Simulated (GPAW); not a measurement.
## AlP: plasmons and their dispersion

Aim: the loss function of AlP against energy and momentum transfer, as electron energy-loss or inelastic X-ray scattering sees it. The cell comes from an older database entry, whose edges can differ from later determinations, mostly by under a per cent.

Method: DFT, LDA, plane-wave PAW (GPAW data sets), scalar-relativistic, RPA, finite momentum transfer, in GPAW 26.7.0.

The database entry behind the starting cell differs from later determinations by our own check (0.1 to 0.3 % short, probably kX units), so it need not match the best structure at ambient conditions.

## Step 1: Starting point

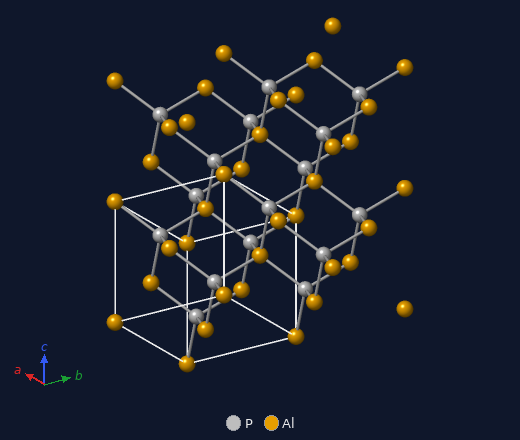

Start, viewed from a free direction; phosphorus light grey, aluminium orange. 1×2×2 cells are drawn. This picture shows the conventional cell, with its axes. Bonds to atoms that aren't drawn are left out. Some periodic images of atoms are drawn too.

## Step 2: Ground state

First the ground state: is it a metal or has it a gap?

This step: DFT, LDA, plane-wave PAW (GPAW data sets), scalar-relativistic, ground state (GPAW 26.7.0).

Input file gs.py:

```python
from ase import Atoms
from ase.dft.bandgap import bandgap
from gpaw import GPAW, PW, FermiDirac

atoms = Atoms(['P', 'Al'],
              cell=[[0.000000000000, 2.725500000000, 2.725500000000],
                    [2.725500000000, 0.000000000000, 2.725500000000],
                    [2.725500000000, 2.725500000000, 0.000000000000]],
              scaled_positions=[[0.750000000000, 0.750000000000, 0.750000000000],
                                [0.000000000000, 0.000000000000, 0.000000000000]],
              pbc=[True, True, True])
atoms.calc = GPAW(mode=PW(450), xc='LDA', kpts={'size': (7, 7, 7), 'gamma': True},
                  occupations=FermiDirac(0.05), maxiter=150, txt='gs.txt')
print('energy (eV)', atoms.get_potential_energy())
print('Fermi level (eV)', atoms.calc.get_fermi_level())
print('valence electrons', atoms.calc.get_number_of_electrons())
print('gap (eV)', bandgap(atoms.calc, output=None)[0])
print('direct gap (eV)', bandgap(atoms.calc, direct=True, output=None)[0])
atoms.calc.write('gs.gpw')
```

Started as:

```
> OMP_NUM_THREADS=1 python gs.py
```

Numbers of over 12 decimals in the logs are rounded to 6 here.

Log:

```text
__  _  _
 | _ |_)|_||  |
 |__||  | ||/\| - 26.7.0

Versions:
  Python: 3.12.14
  ASE:    3.29.0
  Numpy:  2.5.5
  Scipy:  1.18.1
  Libxc:  7.0.0

Input parameters:
  mode=PW(ecut=450.000000),
  kpts=MonkhorstPack(size=(7, 7, 7), gamma=True),
  maxiter=150,
  occupations=Occupations(name='fermi-dirac', width=0.05, fixmagmom=False),
  xc=XC(name='LDA')

Diagonalizing LCAO Hamiltonian
Converting LCAO to pw mode

[...]
|          6 |         8.601 |     0.000 |
|          7 |         8.601 |     0.000 |

Gap: 1.566 eV
Transition (v -> c):
  (s=0, k=0, n=3, [0.00, 0.00, 0.00]) -> (s=0, k=16, n=4, [0.43, 0.43, 0.00])
Direct/indirect transitions are different
Direct gap: 3.155 eV
Transition at: (s=0, k=0, n=3, [0.00, 0.00, 0.00])

--- standard output ---
energy (eV) -11.386493
Fermi level (eV) 4.891255
valence electrons 8.0
gap (eV) 1.565658
direct gap (eV) 3.155041
[key lines of the parts left out:]
Converged in 8 steps
Free energy:     -11.386493
dipole moment: (-6.440990, -6.440990, -6.440990)  # |e|*Ang
```

Elapsed: 3.7 s, on 1 thread of Arm Neoverse V1, shared host; peak memory 0.12 GiB.

Read-outs, printed or worked out from the files:

* energy: -11.39 eV
* Fermi energy: 4.891 eV
* gap on the k-mesh: 1.566 eV
* direct gap on the mesh: 3.155 eV
* electrons: 8

There is a gap, 1.57 eV on this mesh (points off the mesh can give less).

## Step 3: Bands for the response

The response needs many more empty bands than the density does.

This step: DFT, LDA, plane-wave PAW (GPAW data sets), scalar-relativistic, bands at fixed density (GPAW 26.7.0).

Input file nscf.py:

```python
from ase.dft.bandgap import bandgap
from gpaw import GPAW, FermiDirac

calc = GPAW('gs.gpw').fixed_density(kpts={'size': (16, 16, 16), 'gamma': True}, nbands=32, convergence={'bands': 26},
                                    occupations=FermiDirac(0.001), txt='nscf.txt')
print('gap (eV)', bandgap(calc, output=None)[0])
print('direct gap (eV)', bandgap(calc, direct=True, output=None)[0])
print('top band over the Fermi level (eV)', min(calc.get_eigenvalues(kpt=k)[25] for k in range(len(calc.get_ibz_k_points()))) - calc.get_fermi_level())
calc.write('full.gpw', mode='all')
```

Started as:

```
> OMP_NUM_THREADS=1 python nscf.py
```

Log:

```text
Diagonalizing LCAO Hamiltonian
Converting LCAO to pw mode
convergence criteria:
- Maximum integral of absolute [eigenst]ate change: 4e-08 eV^2 / valence electron
maximum number of iterations: 150

SCF iterations
|iter     |      energy | eigst |  dens |
|iter:   1||             | +3.43 |       |
|iter:   2||             | +1.68 |       |
|iter:   3||             | -0.48 |       |
[...]
|iter:   7||             | -6.26 |       |
|iter:   8||             | -7.22 |       |
|iter:   9||             | -7.80c|       |
SCF steps: 9
  __  _  _
 | _ |_)|_||  |
 |__||  | ||/\| - 26.7.0

Versions:
  Python: 3.12.14
  ASE:    3.29.0
  Numpy:  2.5.5
  Scipy:  1.18.1
  Libxc:  7.0.0

Input parameters:
  mode=PW(ecut=450.000000),
  convergence={'bands': 26},
  gpts=array([20, 20, 20]),
  kpts=MonkhorstPack(size=(16, 16, 16), gamma=True),
  maxiter=150,
  nbands=32,
  occupations=Occupations(name='fermi-dirac', width=0.001, fixmagmom=False),
  parallel={},
  xc=XC(name='LDA')

--- standard output ---
gap (eV) 1.435707
direct gap (eV) 3.155041
top band over the Fermi level (eV) 28.230772
```

Elapsed: 57 s, on 1 thread; peak memory 0.22 GiB.

Numbers from this step:

```
gap on the k-mesh : 1.436 eV
```

## Step 4: Loss at finite momentum

The inverse dielectric function at finite momentum is what electrons and inelastic X-rays measure.

This step: DFT, LDA, plane-wave PAW (GPAW data sets), scalar-relativistic, RPA, finite momentum transfer (GPAW 26.7.0).

Input file eels.py:

```python
import numpy as np
from gpaw.response.df import DielectricFunction

df = DielectricFunction('full.gpw', frequencies={'type': 'nonlinear', 'domega0': 0.03, 'omega2': 8},
                        ecut=50,
                        eta=0.15,
                        nbands=26,
                        txt='df.txt')
for i, q_c in enumerate([[0.0000000000, 0.0000000000, 0.0625000000], [0.0000000000, 0.0000000000, 0.1250000000], [0.0000000000, 0.0000000000, 0.1875000000], [0.0000000000, 0.0000000000, 0.3750000000], [0.0000000000, 0.0000000000, 0.5000000000]]):
    df.get_eels_spectrum(xc='RPA', q_c=np.array(q_c), filename=f'eels_{i}.csv')
```

Started as:

```
> OMP_NUM_THREADS=1 python eels.py
```

Log:

```text
Using integrator: PointIntegrator
NonLinearFrequencyDescriptor(from 0.000 to 45.181 eV, 452 points)
Nonperiodic BCs:  [False False False]
Using integrator: PointIntegrator
NonLinearFrequencyDescriptor(from 0.000 to 45.181 eV, 452 points)
Nonperiodic BCs:  [False False False]

Calculating chi0 body with:
    Ground state adapter containing:
    Number of spins: 1
    Number of kpoints: 4096
    Number of irreducible kpoints: 145
    Number of completely occupied states: 4
    Number of partially occupied states: 4

    Linear response parametrization:
    q_c: [0.0, 0.0, 0.0625]
    Number of frequency points: 452
    Planewave cutoff: 50.0
    Number of bands: 26
    Number of planewaves: 27
    Broadening (eta): 0.15

Integrating chi0 body.

Symmetries of q_c:
    Direct symmetries (Uq -> q): 6
    Indirect symmetries (TUq -> q): 0
In total 6 allowed symmetries.

816 groups of equivalent kpoints. 80.078125% reduction.

Integral kind: spectral function
```

The job ended after 62 s (1 thread; peak memory 0.23 GiB).

Numbers from this step:

| Quantity | Value |
| --- | --- |
| centre of weight of the strongest loss peak in the window | 16.76 eV |

The momentum lies along (0.58, 0.58, -0.58); shown as far as the bands summed reach, 28 eV. Table of loss function −Im 1/ε(q,E) by energy loss; read off at these points:

| energy loss (eV) | q = 0.12 Å⁻¹ | q = 0.25 Å⁻¹ | q = 0.37 Å⁻¹ | q = 0.75 Å⁻¹ | q = 1.00 Å⁻¹ |
| --- | --- | --- | --- | --- | --- |
| 0.0 | 0 | 0 | 0 | 0 | 0 |
| 2.0 | 0.00312 | 0.00298 | 0.00281 | 0.00227 | 0.00190 |
| 4.0 | 0.0302 | 0.0284 | 0.0223 | 0.0158 | 0.0121 |
| 6.0 | 0.0923 | 0.0895 | 0.0771 | 0.0507 | 0.0482 |
| 8.0 | 0.187 | 0.191 | 0.153 | 0.132 | 0.126 |
| 10.0 | 0.304 | 0.298 | 0.251 | 0.216 | 0.198 |
| 12.0 | 0.527 | 0.528 | 0.523 | 0.390 | 0.329 |
| 14.0 | 1.44 | 1.25 | 1.16 | 0.877 | 0.520 |
| 16.0 | 3.14 | 2.93 | 2.55 | 1.31 | 0.873 |
| 17.3 | 3.22 | 3.24 | 3.20 | 1.87 | 1.22 |
| 18.0 | 2.57 | 2.75 | 2.83 | 2.30 | 1.35 |
| 18.7 | 2.40 | 2.38 | 2.55 | 2.48 | 1.62 |
| 20.0 | 1.18 | 1.26 | 1.43 | 2.27 | 1.96 |
| 22.0 | 0.517 | 0.569 | 0.656 | 1.25 | 1.87 |
| 24.0 | 0.271 | 0.313 | 0.355 | 0.527 | 0.844 |
| 26.0 | 0.261 | 0.256 | 0.246 | 0.284 | 0.458 |
| 28.0 | 0.164 | 0.137 | 0.123 | 0.144 | 0.208 |

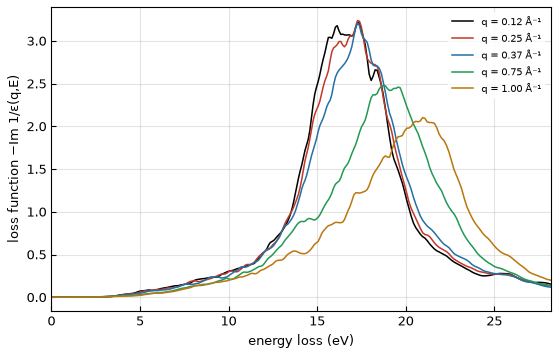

Loss function −Im 1/ε(q,E), plotted against energy loss.

The loss function −Im 1/ε(q,E) (q = 0.12 Å⁻¹) has its highest peak at 17.3 eV.

## Step 5: Another setting tried

In this try the input is made faulty on purpose, to show what that does.

Input file eels.py:

```python
import numpy as np
from gpaw.response.df import DielectricFunction

df = DielectricFunction('full.gpw', frequencies={'type': 'nonlinear', 'domega0': 0.03, 'omega2': 8},
                        ecut=50,
                        eta=0.15,
                        nbands=26,
                        txt='df.txt')
for i, q_c in enumerate([[0.0137000000, 0.0000000000, 0.0000000000]]):
    df.get_eels_spectrum(xc='RPA', q_c=np.array(q_c), filename=f'eels_{i}.csv')
```

Started as:

```
> OMP_NUM_THREADS=1 python eels.py
```

Log:

```text
Using integrator: PointIntegrator
NonLinearFrequencyDescriptor(from 0.000 to 45.181 eV, 452 points)
Nonperiodic BCs:  [False False False]
Using integrator: PointIntegrator
NonLinearFrequencyDescriptor(from 0.000 to 45.181 eV, 452 points)
Nonperiodic BCs:  [False False False]

Calculating chi0 body with:
    Ground state adapter containing:
    Number of spins: 1
    Number of kpoints: 4096
    Number of irreducible kpoints: 145
    Number of completely occupied states: 4
    Number of partially occupied states: 4

    Linear response parametrization:
    q_c: [0.0137, 0.0, 0.0]
    Number of frequency points: 452
    Planewave cutoff: 50.0
    Number of bands: 26
    Number of planewaves: 27
    Broadening (eta): 0.15

Integrating chi0 body.

Symmetries of q_c:
    Direct symmetries (Uq -> q): 6
    Indirect symmetries (TUq -> q): 0
In total 6 allowed symmetries.

816 groups of equivalent kpoints. 80.078125% reduction.

Integral kind: spectral function

--- standard output ---
[traceback left out]
ValueError: Requested k-point is not on the grid. Please check that your q-points of interest are commensurate with the k-point grid.
```

It took 2 s on 1 thread; peak memory 0.2 GiB.

The program refused the input before any cycle.

The program's message: “ValueError: Requested k-point is not on the grid. Please check that your q-points of interest are commensurate with the k-point grid.”

The fault put into the input: a momentum transfer that is no difference of mesh points.

The cure is to go back to the base run's input.

## Step 6: Outcome

| Property | Result |
| --- | --- |
| centre of weight of the strongest loss peak in the window (loss at finite momentum, q = 0.12 per Å) | 16.8 eV |

**Reading.** At q = 0.12 Å⁻¹ the loss function has distinct maxima near 17.3 eV. Loss at finite momentum: the centre of weight of the main loss peak, taken over the points above half height, moves from 16.8 eV at q = 0.12 Å⁻¹ to 20.5 eV at 1.00 Å⁻¹. Heights and fine structure depend on the k-mesh and the broadening typed. The window ends at 28 eV, and stronger loss can lie above it. Excitons are missing, and the LDA gap sets the onset of loss too low as a rule.

[Machine, clock and banner lines and Python warnings are left out of the logs.]

[Logs are printed without paths, hosts, clocks, repeated set-up lines and the standing remarks that a program may print on its own settings, such as how far it seeks lower states.]

[Hosts, paths, dates, database ids (printed as entryN), source tags and the programs' standing remarks are cut or masked in the printed files.]
